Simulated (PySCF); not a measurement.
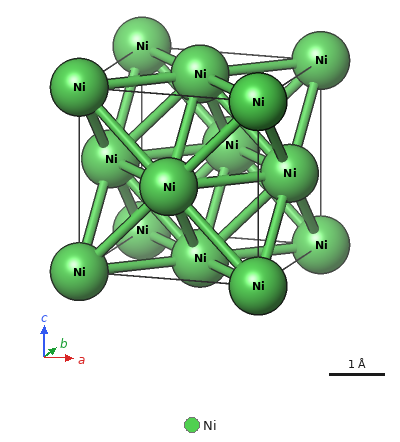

**Figure 1.** The input geometry (ball-and-stick view of the cell 4 times as large as that of the calculation, set on its symmetry axes, seen slightly off an axis). An atom can appear more than once, as a periodic image.

**Charges calculation of Ni**

Ni (Fm-3m, 1 atom in the cell), computed with Kohn-Sham DFT of a periodic cell in Gaussian orbitals, PBE, DZVP-MOLOPT-SR/GTH-PBE, spin-polarised (PySCF 2.14.0).

The structure derives from a Materials Project entry.

What the program printed:
```
Discarded 0 diffused primitive functions, 0 contracted functions

PySCF version 2.14.0

[INPUT] verbose = 4
[INPUT] num. atoms = 1
[INPUT] num. electrons = 18
[INPUT] charge = 0
[INPUT] spin (= nelec alpha-beta = 2S) = 0
[INPUT] symmetry False subgroup None
[INPUT] Mole.unit = A
[INPUT] Symbol           X                Y                Z      unit          X                Y                Z       unit  Magmom
[INPUT]  1 Ni     0.000000000000   0.000000000000   0.000000000000 AA    0.000000000000   0.000000000000   0.000000000000 Bohr   0.0

nuclear repulsion = -113.101765559919
number of shells = 4
number of NR pGTOs = 96
number of NR cGTOs = 26
basis = DZVP-MOLOPT-SR-GTH-q18
ecp = {}
lattice vectors  a1 [0.000000000, 3.283536965, 3.283536965]
                 a2 [3.283536965, 0.000000000, 3.283536965]
                 a3 [3.283536965, 3.283536965, 0.000000000]
dimension = 3
low_dim_ft_type = None
Cell volume = 70.8037
exp_to_discard = 0.02
rcut = 26.65243030706289 (nimgs = [8 8 8])
precision = 1e-08
pseudo = GTH-PBE-q18
ke_cutoff = 302
    = [39 39 39] mesh (59319 PWs)
[Cell] Point group symbol:  m-3m
time reversal: False
k-points in IBZ                         weights
  0:  0.000000,  0.000000,  0.000000    1/8
  1:  0.500000,  0.500000,  0.000000    3/8
  2:  0.500000,  0.500000,  0.500000    4/8

******** <class 'pyscf.pbc.scf.smearing.SmearingKsymAdaptedKUKS'> ********
method = SmearingKsymAdaptedKUKS
initial guess = minao
damping factor = 0.85
level_shift factor = 0
DIIS = <class 'pyscf.scf.diis.CDIIS'>
diis_start_cycle = 12
diis_space = 8
diis_damp = 0
SCF conv_tol = 0.0001
SCF conv_tol_grad = None
SCF max_cycles = 20
direct_scf = True
direct_scf_tol = 1e-13

******** PBC SCF flags ********
N kpts (BZ) = 8
N kpts (IBZ) = 3
Exchange divergence treatment (exxdiv) = ewald
    madelung (= occupied orbital energy shift) = 0.3490795233330828
    Total energy shift due to Ewald probe charge = -1/2 * Nelec*madelung = -3.14171571
DF object = <pyscf.pbc.df.fft.FFTDF object>
number of electrons per unit cell  alpha = 80 beta = 64
XC functionals = pbe
small_rho_cutoff = 0
Uniform grid, mesh = [39 39 39]
Set gradient conv threshold to 0.01
nelec by numeric integration = [9.51048116 8.50585411]
init E= -168.856432528137
    sigma = 0.01  Optimized mu_alpha = 1.25399665502  entropy = 0.493002794545
    sigma = 0.01  Optimized mu_beta  = 1.18062640197  entropy = 0.493002794545
nelec by numeric integration = [10.  8.]
    Total E(T) = -166.390640893501  Free energy = -166.395570921447  E0 = -166.393105907474
cycle= 1 E= -166.390640893501  delta_E= 2.47  |g|= 6.85  |ddm|= 8.84
    sigma = 0.01  Optimized mu_alpha = 1.01478406837  entropy = 0.605663334279
    sigma = 0.01  Optimized mu_beta  = 0.944135035233  entropy = 0.605663334279
nelec by numeric integration = [10.  8.]
    Total E(T) = -168.205671688721  Free energy = -168.211728322063  E0 = -168.208700005392
cycle= 2 E= -168.205671688721  delta_E= -1.82  |g|= 3.86  |ddm|= 5.02
    sigma = 0.01  Optimized mu_alpha = 0.886024568038  entropy = 1.30609459932
    sigma = 0.01  Optimized mu_beta  = 0.808000156922  entropy = 1.30609459932
nelec by numeric integration = [10.  8.]
    Total E(T) = -168.973344461896  Free energy = -168.986405407889  E0 = -168.979874934893
cycle= 3 E= -168.973344461896  delta_E= -0.768  |g|= 1.74  |ddm|= 2.29
    sigma = 0.01  Optimized mu_alpha = 0.856963713571  entropy = 1.30658914841
    sigma = 0.01  Optimized mu_beta  = 0.740031414098  entropy = 1.30658914841
nelec by numeric integration = [10.  8.]
    Total E(T) = -169.15065678581  Free energy = -169.163722677294  E0 = -169.157189731552
cycle= 4 E= -169.15065678581  delta_E= -0.177  |g|= 0.757  |ddm|= 0.927
    sigma = 0.01  Optimized mu_alpha = 0.843584847564  entropy = 1.65155544601
    sigma = 0.01  Optimized mu_beta  = 0.709768364299  entropy = 1.65155544601
nelec by numeric integration = [10.  8.]
    Total E(T) = -169.187357176153  Free energy = -169.203872730613  E0 = -169.195614953383
cycle= 5 E= -169.187357176153  delta_E= -0.0367  |g|= 0.246  |ddm|= 0.408
    sigma = 0.01  Optimized mu_alpha = 0.836834668721  entropy = 1.75963109268
    sigma = 0.01  Optimized mu_beta  = 0.699732109938  entropy = 1.75963109268
nelec by numeric integration = [10.  8.]
    Total E(T) = -169.192143533253  Free energy = -169.209739844179  E0 = -169.200941688716
cycle= 6 E= -169.192143533253  delta_E= -0.00479  |g|= 0.0299  |ddm|= 0.174
    sigma = 0.01  Optimized mu_alpha = 0.833259255912  entropy = 1.76391981621
    sigma = 0.01  Optimized mu_beta  = 0.698056805193  entropy = 1.76391981621
nelec by numeric integration = [10.  8.]
    Total E(T) = -169.192233987472  Free energy = -169.209873185634  E0 = -169.201053586553
cycle= 7 E= -169.192233987472  delta_E= -9.05e-05  |g|= 0.0305  |ddm|= 0.0271
    sigma = 0.01  Optimized mu_alpha = 0.830444158018  entropy = 1.76225246212
    sigma = 0.01  Optimized mu_beta  = 0.697385656923  entropy = 1.76225246212
nelec by numeric integration = [10.  8.]
    Total E(T) = -169.192309035348  Free energy = -169.209931559969  E0 = -169.201120297659
cycle= 8 E= -169.192309035348  delta_E= -7.5e-05  |g|= 0.0275  |ddm|= 0.0194
    sigma = 0.01  Optimized mu_alpha = 0.828063876738  entropy = 1.76026974968
    sigma = 0.01  Optimized mu_beta  = 0.69689372251  entropy = 1.76026974968
nelec by numeric integration = [10.  8.]
    Total E(T) = -169.192375654359  Free energy = -169.209978351856  E0 = -169.201177003107
cycle= 9 E= -169.192375654359  delta_E= -6.66e-05  |g|= 0.0241  |ddm|= 0.0175
    sigma = 0.01  Optimized mu_alpha = 0.826038868352  entropy = 1.75832157974
    sigma = 0.01  Optimized mu_beta  = 0.696504488213  entropy = 1.75832157974
nelec by numeric integration = [10.  8.]
    Total E(T) = -169.192432914963  Free energy = -169.21001613076  E0 = -169.201224522861
cycle= 10 E= -169.192432914963  delta_E= -5.73e-05  |g|= 0.0212  |ddm|= 0.0156
    sigma = 0.01  Optimized mu_alpha = 0.82431527047  entropy = 1.75644479801
    sigma = 0.01  Optimized mu_beta  = 0.696196966835  entropy = 1.75644479801
nelec by numeric integration = [10.  8.]
    Total E(T) = -169.192482247838  Free energy = -169.210046695819  E0 = -169.201264471829
cycle= 11 E= -169.192482247838  delta_E= -4.93e-05  |g|= 0.0186  |ddm|= 0.014
    sigma = 0.01  Optimized mu_alpha = 0.814535519843  entropy = 1.74288862307
    sigma = 0.01  Optimized mu_beta  = 0.694595436568  entropy = 1.74288862307
nelec by numeric integration = [10.  8.]
    Total E(T) = -169.19273411389  Free energy = -169.21016300012  E0 = -169.201448557005
cycle= 12 E= -169.19273411389  delta_E= -0.000252  |g|= 0.00506  |ddm|= 0.0842
    sigma = 0.01  Optimized mu_alpha = 0.814447278519  entropy = 1.73677458272
    sigma = 0.01  Optimized mu_beta  = 0.695392930332  entropy = 1.73677458272
nelec by numeric integration = [10.  8.]
    Total E(T) = -169.192810733237  Free energy = -169.210178479064  E0 = -169.20149460615
cycle= 13 E= -169.192810733237  delta_E= -7.66e-05  |g|= 0.0033  |ddm|= 0.027
    sigma = 0.01  Optimized mu_alpha = 0.814550937632  entropy = 1.73366828483
    sigma = 0.01  Optimized mu_beta  = 0.696076929363  entropy = 1.73366828483
nelec by numeric integration = [10.  8.]
    Total E(T) = -169.192839021197  Free energy = -169.210175704045  E0 = -169.201507362621
Extra cycle  E= -169.192839021197  delta_E= -2.83e-05  |g|= 0.00762  |ddm|= 0.0136
converged SCF energy = -169.192839021197

******** <class 'pyscf.pbc.scf.smearing.SmearingKsymAdaptedKUKS'> ********
method = SmearingKsymAdaptedKUKS
initial guess = minao
damping factor = 0.85
level_shift factor = 0
DIIS = <class 'pyscf.scf.diis.CDIIS'>
diis_start_cycle = 12
diis_space = 8
diis_damp = 0
SCF conv_tol = 1e-07
SCF conv_tol_grad = None
SCF max_cycles = 60
direct_scf = True
direct_scf_tol = 1e-13

******** PBC SCF flags ********
N kpts (BZ) = 8
N kpts (IBZ) = 3
Exchange divergence treatment (exxdiv) = ewald
    madelung (= occupied orbital energy shift) = 0.3490795233330828
    Total energy shift due to Ewald probe charge = -1/2 * Nelec*madelung = -3.14171571
DF object = <pyscf.pbc.df.fft.FFTDF object>
number of electrons per unit cell  alpha = 80 beta = 64
XC functionals = pbe
small_rho_cutoff = 0
Uniform grid, mesh = [39 39 39]
Set gradient conv threshold to 0.000316228
nelec by numeric integration = [10.  8.]
    Total E(T) = -169.192839021197  Free energy = -169.19602458466  E0 = -169.194431802928
init E= -169.192839021197
    sigma = 0.00183747  Optimized mu = 0.698917903993  entropy = 0.971849957536
nelec by numeric integration = [9.625 8.375]
    Total E(T) = -169.199367132451  Free energy = -169.201152877593  E0 = -169.200260005022
cycle= 1 E= -169.199367132451  delta_E= -0.00653  |g|= 0.454  |ddm|= 0.889
    sigma = 0.00183747  Optimized mu = 0.715103946551  entropy = 0.762815732297
nelec by numeric integration = [9.625 8.375]
    Total E(T) = -169.222936323619  Free energy = -169.224337974643  E0 = -169.223637149131
cycle= 2 E= -169.222936323619  delta_E= -0.0236  |g|= 0.104  |ddm|= 0.48
    sigma = 0.00183747  Optimized mu = 0.710665211812  entropy = 0.752076986114
nelec by numeric integration = [9.625 8.375]
    Total E(T) = -169.223547677597  Free energy = -169.224929596497  E0 = -169.224238637047
cycle= 3 E= -169.223547677597  delta_E= -0.000611  |g|= 0.0624  |ddm|= 0.0581
    sigma = 0.00183747  Optimized mu = 0.708140067402  entropy = 0.743320709271
nelec by numeric integration = [9.625 8.375]
    Total E(T) = -169.223805258419  Free energy = -169.225171087923  E0 = -169.224488173171
cycle= 4 E= -169.223805258419  delta_E= -0.000258  |g|= 0.0414  |ddm|= 0.0375
    sigma = 0.00183747  Optimized mu = 0.706674436161  entropy = 0.736309226707
nelec by numeric integration = [9.625 8.375]
    Total E(T) = -169.223941622025  Free energy = -169.22529456814  E0 = -169.224618095082
cycle= 5 E= -169.223941622025  delta_E= -0.000136  |g|= 0.0307  |ddm|= 0.027
    sigma = 0.00183747  Optimized mu = 0.705803849109  entropy = 0.730805479669
nelec by numeric integration = [9.625 8.375]
    Total E(T) = -169.224028174482  Free energy = -169.225371007627  E0 = -169.224699591054
cycle= 6 E= -169.224028174482  delta_E= -8.66e-05  |g|= 0.0248  |ddm|= 0.0214
    sigma = 0.00183747  Optimized mu = 0.705273986958  entropy = 0.726488596595
nelec by numeric integration = [9.625 8.375]
    Total E(T) = -169.224089193818  Free energy = -169.22542409482  E0 = -169.224756644319
cycle= 7 E= -169.224089193818  delta_E= -6.1e-05  |g|= 0.021  |ddm|= 0.0178
    sigma = 0.00183747  Optimized mu = 0.704943691228  entropy = 0.723072167885
nelec by numeric integration = [9.625 8.375]
    Total E(T) = -169.224134452129  Free energy = -169.225463075545  E0 = -169.224798763837
cycle= 8 E= -169.224134452129  delta_E= -4.53e-05  |g|= 0.0181  |ddm|= 0.0152
    sigma = 0.00183747  Optimized mu = 0.704733415604  entropy = 0.720338353477
nelec by numeric integration = [9.625 8.375]
    Total E(T) = -169.224168798507  Free energy = -169.225492398622  E0 = -169.224830598565
cycle= 9 E= -169.224168798507  delta_E= -3.43e-05  |g|= 0.0158  |ddm|= 0.0132
    sigma = 0.00183747  Optimized mu = 0.704597548272  entropy = 0.71812773394
nelec by numeric integration = [9.625 8.375]
    Total E(T) = -169.224195142831  Free energy = -169.225514680998  E0 = -169.224854911914
cycle= 10 E= -169.224195142831  delta_E= -2.63e-05  |g|= 0.0138  |ddm|= 0.0114
    sigma = 0.00183747  Optimized mu = 0.70450935734  entropy = 0.716323325747
nelec by numeric integration = [9.625 8.375]
    Total E(T) = -169.224215463471  Free energy = -169.225531686093  E0 = -169.224873574782
cycle= 11 E= -169.224215463471  delta_E= -2.03e-05  |g|= 0.012  |ddm|= 0.00996
    sigma = 0.00183747  Optimized mu = 0.704138832801  entropy = 0.708049821486
nelec by numeric integration = [9.625 8.375]
    Total E(T) = -169.224284533285  Free energy = -169.225585553591  E0 = -169.224935043438
cycle= 12 E= -169.224284533285  delta_E= -6.91e-05  |g|= 0.0024  |ddm|= 0.0579
    sigma = 0.00183747  Optimized mu = 0.704694865602  entropy = 0.706742182331
nelec by numeric integration = [9.625 8.375]
    Total E(T) = -169.224288525405  Free energy = -169.225587142963  E0 = -169.224937834184
cycle= 13 E= -169.224288525405  delta_E= -3.99e-06  |g|= 0.00151  |ddm|= 0.00914
    sigma = 0.00183747  Optimized mu = 0.704464034065  entropy = 0.70659323613
nelec by numeric integration = [9.625 8.375]
    Total E(T) = -169.224288820143  Free energy = -169.225587164016  E0 = -169.224937992079
cycle= 14 E= -169.224288820143  delta_E= -2.95e-07  |g|= 0.00164  |ddm|= 0.0036
    sigma = 0.00183747  Optimized mu = 0.704644596389  entropy = 0.706468048211
nelec by numeric integration = [9.625 8.375]
    Total E(T) = -169.224289238386  Free energy = -169.22558735223  E0 = -169.224938295308
cycle= 15 E= -169.224289238386  delta_E= -4.18e-07  |g|= 3.45e-06  |ddm|= 0.00198
    sigma = 0.00183747  Optimized mu = 0.704644187785  entropy = 0.706471087385
nelec by numeric integration = [9.625 8.375]
    Total E(T) = -169.224289232801  Free energy = -169.22558735223  E0 = -169.224938292516
cycle= 16 E= -169.224289232801  delta_E= 5.58e-09  |g|= 2.84e-07  |ddm|= 1.78e-05
    sigma = 0.00183747  Optimized mu = 0.7046441136  entropy = 0.706471252616
```

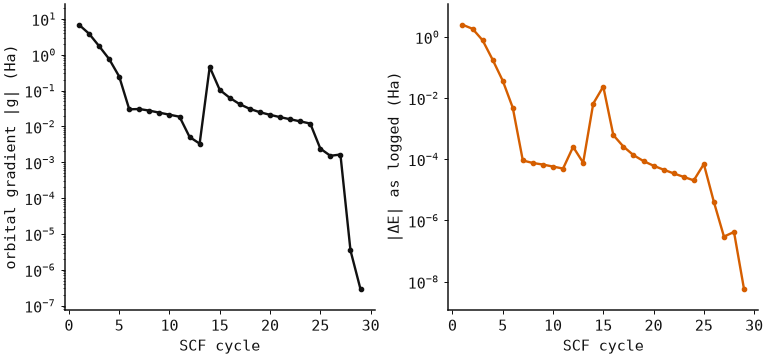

**Figure 2.** Convergence of the self-consistent field: orbital gradient |g| and size of the energy change against the SCF cycle. All cycles printed in the log are drawn one after another.

```
nelec by numeric integration = [9.625 8.375]
    Total E(T) = -169.224289232498  Free energy = -169.225587352231  E0 = -169.224938292364
Extra cycle  E= -169.224289232498  delta_E= 3.03e-10  |g|= 5.41e-07  |ddm|= 1.56e-06
converged SCF energy = -169.224289232498
levels (eV)
k  0.0000  0.0000  0.0000 u  -88.205 -44.646 -44.646 -44.646 9.444 15.562 15.562 15.562 17.095 17.095 51.411 51.411 51.411 51.916 52.871 52.871 52.871
k  0.0000  0.0000  0.0000 d  -86.412 -42.892 -42.892 -42.891 9.529 17.278 17.278 17.278 18.106 18.106 51.876 51.876 51.876 52.258 53.631 53.631 53.631
k  0.5000  0.5000  0.0000 u  -88.159 -44.881 -44.739 -44.739 13.638 13.782 17.567 17.567 17.836 21.103 28.150 34.276 34.276 39.303 45.718 80.847 85.353
k  0.5000  0.5000  0.0000 d  -86.363 -43.144 -42.991 -42.991 14.261 15.208 18.890 19.532 19.532 21.180 28.667 34.485 34.485 40.056 46.252 81.357 86.369
k  0.5000  0.5000  0.5000 u  -88.170 -44.894 -44.682 -44.682 13.255 15.746 15.746 17.600 17.600 18.316 24.312 45.635 45.635 46.993 49.933 49.933 64.914
k  0.5000  0.5000  0.5000 d  -86.375 -43.159 -42.929 -42.929 14.313 16.989 16.989 18.351 19.174 19.174 25.322 46.079 46.079 47.113 50.387 50.387 65.510
Mulliken charges [0.]
Mulliken moments [1.25]
 ** Mulliken pop alpha/beta on meta-lowdin orthogonal AOs **
 ** Mulliken pop       alpha | beta **
pop of  0 Ni 3s        0.99990 | 0.99987
pop of  0 Ni 4s        0.22132 | 0.25761
pop of  0 Ni 5s        0.00035 | 0.00086
pop of  0 Ni 3px       1.00000 | 0.99998
pop of  0 Ni 3py       1.00000 | 0.99998
pop of  0 Ni 3pz       1.00000 | 0.99998
pop of  0 Ni 4px       0.05319 | 0.05261
pop of  0 Ni 4py       0.05319 | 0.05261
pop of  0 Ni 4pz       0.05319 | 0.05261
pop of  0 Ni 3dxy      0.97459 | 0.60082
pop of  0 Ni 3dyz      0.97459 | 0.60082
pop of  0 Ni 3dz^2     0.98910 | 0.90559
pop of  0 Ni 3dxz      0.97459 | 0.60082
pop of  0 Ni 3dx2-y2    0.98910 | 0.90559
pop of  0 Ni 4dxy      0.00029 | 0.00064
pop of  0 Ni 4dyz      0.00029 | 0.00064
pop of  0 Ni 4dz^2     0.00031 | 0.00055
pop of  0 Ni 4dxz      0.00029 | 0.00064
pop of  0 Ni 4dx2-y2    0.00031 | 0.00055
pop of  0 Ni 4f-3      0.02886 | 0.02922
pop of  0 Ni 4f-2      0.20193 | 0.20197
pop of  0 Ni 4f-1      0.01731 | 0.01754
pop of  0 Ni 4f+0      0.04617 | 0.04676
pop of  0 Ni 4f+1      0.01731 | 0.01754
pop of  0 Ni 4f+2      0.00000 | 0.00000
pop of  0 Ni 4f+3      0.02886 | 0.02922
In total             9.62500 | 8.37500
 ** Mulliken atomic charges   ( Nelec_alpha | Nelec_beta ) **
charge of  0Ni =      0.00000  (     9.62500      8.37500 )
```

This output came from the following input.

The input:
```python
import json
import numpy as np
from pyscf.pbc import gto, scf, dft, df

cell = gto.Cell()
cell.a = '''
  0.0000000000    1.7375729330    1.7375729330
  1.7375729330    0.0000000000    1.7375729330
  1.7375729330    1.7375729330    0.0000000000'''
cell.atom = '''
Ni   0.0000000000    0.0000000000    0.0000000000'''
cell.unit = 'A'
cell.basis = 'DZVP-MOLOPT-SR-GTH-q18'
cell.pseudo = 'GTH-PBE-q18'
cell.ke_cutoff = 302  # hartree
cell.exp_to_discard = 0.02
cell.precision = 1e-08
cell.space_group_symmetry = True
cell.symmorphic = False
cell.max_memory = 5040  # MB
cell.verbose = 4
cell.build()

res = {}
kpts = cell.make_kpts([2, 2, 2], space_group_symmetry=True, time_reversal_symmetry=False)
cell.space_group_symmetry = False  # the mesh holds the operations; no search on the supercells of the integral code
mf = dft.KUKS(cell, kpts, xc='pbe')
mf = mf.multigrid_numint()
mf = mf.smearing(sigma=0.00183747, method='fermi')  # hartree
mf.conv_tol = 1e-07
mf.max_cycle = 60
mf.damp = 0.85
mf.diis_start_cycle = 12

# start: the atomic guess with the open shell of each site polarised
moments = [1.0]
shells = ['d']
dm = mf.get_init_guess()
dm = dm[0] + dm[1]
pop = np.einsum('kij,kji->i', dm, mf.get_ovlp()).real / len(dm)
p = np.zeros(cell.nao)
for i in range(cell.natm):
    idx = [j for j, l in enumerate(cell.ao_labels(fmt=None)) if l[0] == i and l[2][-1] == shells[i]]
    p[idx] = np.clip(moments[i] / max(pop[idx].sum(), 0.1), -1, 1)
w = (p[:, None] + p) / 2
dm0 = np.array([dm * (1 + w) / 2, dm * (1 - w) / 2])

# first stage: moment held at 2 a cell, wide smearing
sigma, tol, cycles = mf.sigma, mf.conv_tol, mf.max_cycle
mf.nelec = (10 * 8, 8 * 8)
mf.fix_spin, mf.sigma, mf.conv_tol, mf.max_cycle = True, 0.01, 1e-4, 20
mf.kernel(dm0)
dm0 = mf.make_rdm1()
mf.fix_spin, mf.sigma, mf.conv_tol, mf.max_cycle = False, sigma, tol, cycles

mf.kernel(dm0)
res.update(converged=bool(mf.converged), e_tot=mf.e_tot, nelec=cell.nelectron, nao=cell.nao, mesh=list(map(int, cell.mesh)), a=cell.lattice_vectors().tolist(), coords=cell.atom_coords().tolist(),
           mo_energy=[[x.tolist() for x in s] for s in mf.mo_energy], mo_occ=[[x.tolist() for x in s] for s in mf.mo_occ])
res.update(e_free=mf.e_free, e_zero=mf.e_zero)
res.update(kpts=kpts.kpts_scaled_ibz.tolist(), weights=kpts.weights_ibz.tolist())
res['parts'] = {k: float(np.real(v)) for k, v in mf.scf_summary.items() if np.isscalar(v)}
json.dump(res, open('results.json', 'w'))
if not mf.converged:
    raise SystemExit('SCF not converged')

print('levels (eV)')
for i, kp in enumerate(res['kpts'][:40]):
    for s in (0, 1):
        print('k %7.4f %7.4f %7.4f %s ' % (*kp, 'ud'[s]), ' '.join('%.3f' % (x * 27.211386) for x in res['mo_energy'][s][i][:17]))

mf = mf.to_khf()  # unfold to the whole mesh
kpts = mf.kpts
# Mulliken populations
dm, s = np.asarray(mf.make_rdm1()), np.asarray(mf.get_ovlp())
sites = cell.aoslice_by_atom()[:, 2:]
pop = np.einsum('skij,kji->si', dm, s).real / len(kpts)
res['moments'] = [(pop[0] - pop[1])[a0:a1].sum() for a0, a1 in sites]
tot = pop[0] + pop[1]
res['mulliken'] = [cell.atom_charge(i) - tot[a0:a1].sum() for i, (a0, a1) in enumerate(sites)]
print('Mulliken charges', np.round(res['mulliken'], 5))
print('Mulliken moments', np.round(res['moments'], 5))
res['meta_lowdin'] = mf.mulliken_meta()[1].tolist()
res['done'] = True
json.dump(res, open('results.json', 'w'))
```

Command:
```bash
OMP_NUM_THREADS=4 python -u run.py > log
```

Results in brief:

```json
{"quantity": "outcome", "value": "converged"}
{"quantity": "space group (tolerance 0.01 Å)", "value": "Fm-3m (225)"}
{"quantity": "electrons treated", "value": "18"}
{"quantity": "free energy", "value": "−4604.8628 eV"}
{"quantity": "total energy", "value": "−4604.8275 eV"}
{"quantity": "Fermi energy", "value": "19.174 eV"}
{"quantity": "gap on the k-point mesh", "value": "none (metallic)"}
{"quantity": "net moment of the cell", "value": "1.25 μB"}
{"quantity": "hardware", "value": "4 threads of Arm Neoverse V1, 24 GiB of memory available, shared host"}
{"quantity": "wall time", "value": "26 min (CPU time 1.7 h)"}
{"quantity": "peak memory", "value": "0.52 GiB"}
```

Remarks:

Points of doubt noted for this run: coarse mesh. The k-point mesh is coarse for a cell of this size, so the results may not be converged.
